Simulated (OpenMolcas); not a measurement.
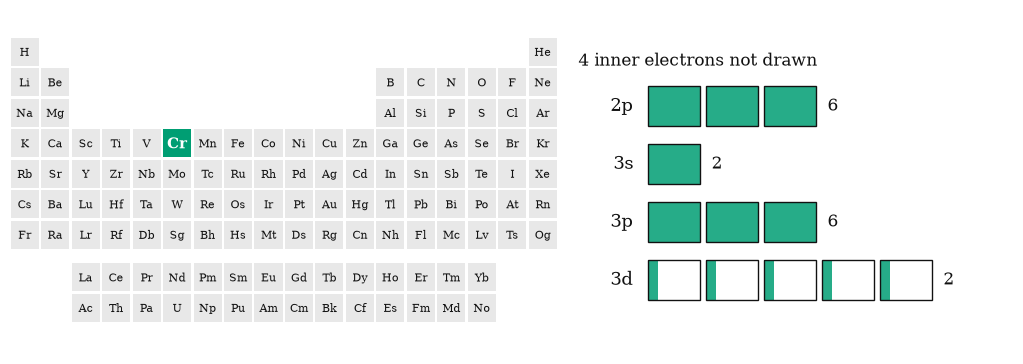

Figure 1. Left, the place of chromium in the periodic table; right, the outer shells of the leading configuration of the lowest level: a box for each of the 2l + 1 orbitals, shaded by the share of the shell that is filled, with the electron count at the right.

## Cr⁴⁺: multiconfigurational calculation

- system: Cr⁴⁺, among 8 point charges of −1.5 e at 1.87 Å, cube (Oh), whose field is part of the energies.
- method: state-averaged SS-CASPT2, IPEA shift 0.25, imaginary shift 0.1 hartree, closed shells 3s 3p correlated, active space 2 electrons in the shell 3d, basis ANO-RCC-VDZP, DKH2 scalar Hamiltonian, spin-orbit coupling by RASSI with atomic mean-field integrals (OpenMolcas)

### The input
```
&GATEWAY
Coord
1

Cr 0.0 0.0 0.0
Basis=ANO-RCC-VDZP
Group=XYZ
NoMove
AngMom=0.0 0.0 0.0
AMFI
XField
4 Angstrom 0
1.079645 1.079645 1.079645 -1.500000
1.079645 1.079645 -1.079645 -1.500000
1.079645 -1.079645 1.079645 -1.500000
1.079645 -1.079645 -1.079645 -1.500000
&SEWARD
&RASSCF
FileOrb=start.orb
Symmetry=1
Spin=3
nActEl=2 0 0
Inactive=3 6
Ras2=5 0
CIRoot=10 10 1
SDav=10
CIMx=300
Iter=120 100
PrWF=0.3
OrbListing=Nothing
MaxOrb=0
>>> COPY $Project.JobIph JOB001
&RASSCF
FileOrb=start.orb
Symmetry=1
Spin=1
nActEl=2 0 0
Inactive=3 6
Ras2=5 0
CIRoot=15 15 1
SDav=15
CIMx=300
Iter=120 100
PrWF=0.3
OrbListing=Nothing
MaxOrb=0
>>> COPY $Project.JobIph JOB002
&RASSI
NrOfJobIphs=2 10 15
1 2 3 4 5 6 7 8 9 10
1 2 3 4 5 6 7 8 9 10 11 12 13 14 15
IphNames
JOB001
JOB002
EJob
SpinOrbit
DIPRint=1.0
SOCoupling=1000.0
Subsets=2
Property=9
'ANGMOM' 1 'ANGMOM' 2 'ANGMOM' 3 'MLTPL  1' 1 'MLTPL  1' 2 'MLTPL  1' 3
'AMFI' 1 'AMFI' 2 'AMFI' 3
SOProperty=3
'ANGMOM' 1 'ANGMOM' 2 'ANGMOM' 3
>>> COPY JOB001 $Project.JobIph
&CASPT2
Multistate=10 1 2 3 4 5 6 7 8 9 10
NoMult
Frozen=2 3
IPEA=0.25
Imaginary=0.1
MaxIter=60
WThr=0.0 0.3 0.05
PrWF=0.5
NoMix
>>> COPY JOB002 $Project.JobIph
&CASPT2
Multistate=15 1 2 3 4 5 6 7 8 9 10 11 12 13 14 15
NoMult
Frozen=2 3
IPEA=0.25
Imaginary=0.1
MaxIter=60
WThr=0.0 0.3 0.05
PrWF=0.5
NoMix
```

The file start.orb holds starting orbitals from an earlier step. A driver script formed the levels outside the program, from RASSI's spin-orbit matrix and the CASPT2 energies (for multi-state variants, the effective Hamiltonian), averaged over the components of each term or state. The log and the time are those of the CASPT2 step.

Command:
```bash
OMP_NUM_THREADS=1 MOLCAS_MEM=1689 MOLCAS_PROJECT=a pymolcas a.inp > a.log  # once for each step of the input, in one work folder
```

### Log (extracts)
```
--- CASPT2 ---
Orbital specifications:
      -----------------------

      Symmetry species                           1   2
                                                ag  au
      Frozen orbitals                            2   3
      Inactive orbitals                          1   3
      Active orbitals                            5   0
      Secondary orbitals                         7  13
      Deleted orbitals                           0   0
      Number of basis functions                 15  19
Type of calculation                        SS-CASPT2
      Fock operator                              state-specific
      IPEA shift                                 0.25
      Real shift                                 0.00
      Imaginary shift                            0.10
      The input orbitals will be transformed to quasi-canonical
Reference energy:       -1059.5996944871
      E2 (Non-variational):      -0.2277355340
      Shift correction:          -0.0000616965
      E2 (Variational):          -0.2277972305
      Total energy:           -1059.8274917176
      Residual norm:              0.0000000420
      Reference weight:           0.96515
      Contributions to the CASPT2 correlation energy
      Active & Virtual Only:         -0.0032806479
      One Inactive Excited:          -0.0768264670
      Two Inactive Excited:          -0.1476284190
Reference energy:       -1059.5859061816
      E2 (Non-variational):      -0.2272234340
      Shift correction:          -0.0000614395
      E2 (Variational):          -0.2272848735
      Total energy:           -1059.8131910551
      Residual norm:              0.0000000570
      Reference weight:           0.96524
      Contributions to the CASPT2 correlation energy
      Active & Virtual Only:         -0.0032118546
      One Inactive Excited:          -0.0765681743
      Two Inactive Excited:          -0.1474434051
::    CASPT2 Root  1     Total energy:  -1059.82749172
::    CASPT2 Root  2     Total energy:  -1059.81319106
::    CASPT2 Root  3     Total energy:  -1059.81333424
::    CASPT2 Root  4     Total energy:  -1059.81318751
::    CASPT2 Root  5     Total energy:  -1059.80323944
::    CASPT2 Root  6     Total energy:  -1059.80324907
::    CASPT2 Root  7     Total energy:  -1059.80483852
::    CASPT2 Root  8     Total energy:  -1059.73908621
::    CASPT2 Root  9     Total energy:  -1059.73901959
::    CASPT2 Root 10     Total energy:  -1059.73892571
--- CASPT2 ---
Orbital specifications:
      -----------------------

      Symmetry species                           1   2
                                                ag  au
      Frozen orbitals                            2   3
      Inactive orbitals                          1   3
      Active orbitals                            5   0
      Secondary orbitals                         7  13
      Deleted orbitals                           0   0
      Number of basis functions                 15  19
Type of calculation                        SS-CASPT2
      Fock operator                              state-specific
      IPEA shift                                 0.25
      Real shift                                 0.00
      Imaginary shift                            0.10
      The input orbitals will be transformed to quasi-canonical
Reference energy:       -1059.5199248191
      E2 (Non-variational):      -0.2415154625
      Shift correction:          -0.0000734207
      E2 (Variational):          -0.2415888832
      Total energy:           -1059.7615137023
      Residual norm:              0.0000000939
      Reference weight:           0.96151
      Contributions to the CASPT2 correlation energy
      Active & Virtual Only:         -0.0080363955
      One Inactive Excited:          -0.0779483830
      Two Inactive Excited:          -0.1555306840
Reference energy:       -1059.5199248191
      E2 (Non-variational):      -0.2416342516
      Shift correction:          -0.0000734932
      E2 (Variational):          -0.2417077449
      Total energy:           -1059.7616325639
      Residual norm:              0.0000000930
      Reference weight:           0.96148
      Contributions to the CASPT2 correlation energy
      Active & Virtual Only:         -0.0080363858
      One Inactive Excited:          -0.0779502905
      Two Inactive Excited:          -0.1556475753
::    CASPT2 Root  1     Total energy:  -1059.76151370
::    CASPT2 Root  2     Total energy:  -1059.76163256
::    CASPT2 Root  3     Total energy:  -1059.75116229
::    CASPT2 Root  4     Total energy:  -1059.75151616
::    CASPT2 Root  5     Total energy:  -1059.75145364
::    CASPT2 Root  6     Total energy:  -1059.71793117
::    CASPT2 Root  7     Total energy:  -1059.71148812
::    CASPT2 Root  8     Total energy:  -1059.71305370
::    CASPT2 Root  9     Total energy:  -1059.71251838
::    CASPT2 Root 10     Total energy:  -1059.70399981
::    CASPT2 Root 11     Total energy:  -1059.70400090
::    CASPT2 Root 12     Total energy:  -1059.70100413
::    CASPT2 Root 13     Total energy:  -1059.70094964
::    CASPT2 Root 14     Total energy:  -1059.70141206
::    CASPT2 Root 15     Total energy:  -1059.56988314
```

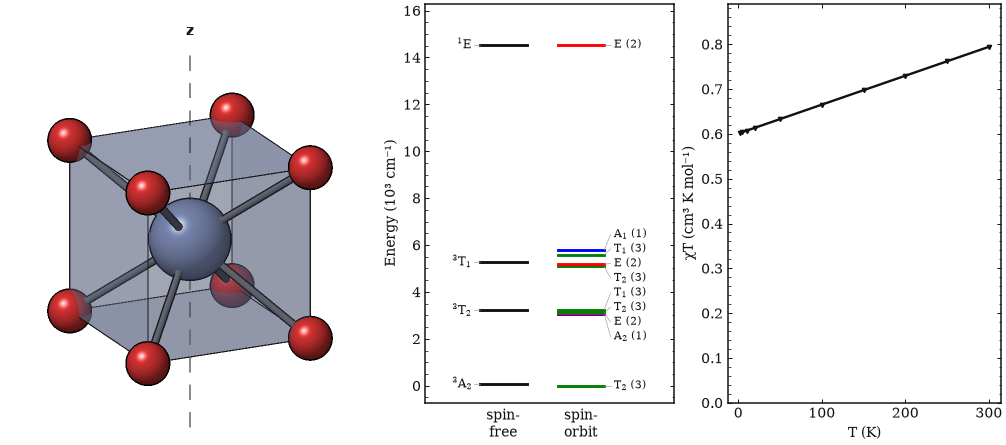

Figure 2. Cr⁴⁺ (3d²) among 8 point charges of −1.5 e at 1.87 Å, arranged as: cube (Oh), with its levels and susceptibility. Labels give the representation in O, Td, D4 or D3 as the site allows (double group for half-integer spin) where it could be assigned and, in brackets, the degeneracy; spin-free states, where drawn, share the zero of the spin-orbit levels. Powder susceptibility by Van Vleck's formula. The ground level is T₂, 3-fold degenerate, 100 % from states of spin multiplicity 3. The next level lies at 3,040 cm⁻¹ (A₂). The lowest spin-free state is ³A₂, from the free-ion F term; of the same spin there follow at 3,130 cm⁻¹ (³T₂) and 5,210 cm⁻¹ (³T₁) above it. χT is 0.602 cm³ K mol⁻¹ at 2 K and 0.794 at 300 K, an effective moment of 2.52 μB.

### Summary

```tsv
quantity	value
outcome	converged; degenerate states are split by up to 351 cm⁻¹
energy of the lowest spin-free term	−1059.82749 hartree
energy of the lowest spin-orbit level	−1059.82786 hartree
CASPT2 correlation energy	−0.2278 hartree
largest spread among components of a term	351.0 cm⁻¹
lowest reference weight	0.955
hardware	1 thread of Arm Neoverse V1, 24 GiB of memory available, shared host
wall time	1.9 s
```

### Remarks

The components of ³T1, which symmetry makes degenerate, are split by 351 cm⁻¹ in CASPT2, and those of 3 more by over 50 cm⁻¹. This is an artefact; the levels of such states rest on averages and are uncertain by about as much. To bear in mind: point charges lack covalency, field too small at true ligand charges.
